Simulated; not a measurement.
# Heat capacity of RaF₂ from its phonons

RaF₂ (space group Fm3̄m, No. 225); a = 6.368 Å. The phonons behind the curve were computed with PBEsol from force constants that density-functional perturbation theory gave on 3 × 3 × 3 wavevectors (a plane-wave cutoff of 540 eV and 6 × 6 × 6 k-points).

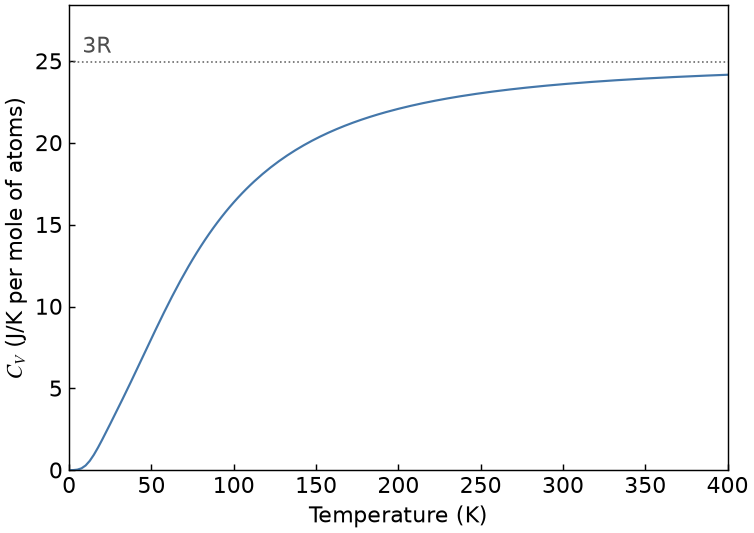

At 300 K the heat capacity is 23.6 J/K per mole of atoms, 95 % of the classical 3R = 24.9. Half of 3R is reached at 73 K and 90 % at 216 K. The highest phonon frequency is 304 cm⁻¹, which corresponds to 438 K: far below that temperature the stiffest modes are hardly excited. The calculation is harmonic and at constant volume, so a measured heat capacity at constant pressure lies somewhat higher at high temperature.

Measured cost: 4.6 s on 1 × NVIDIA GB200 with 16 threads of Arm Neoverse V2, shared host (DFPT phonons, PBEsol, RaF2, 3 atoms, k-mesh 6×6×6, cutoff 540 eV, q-mesh 3×3×3).
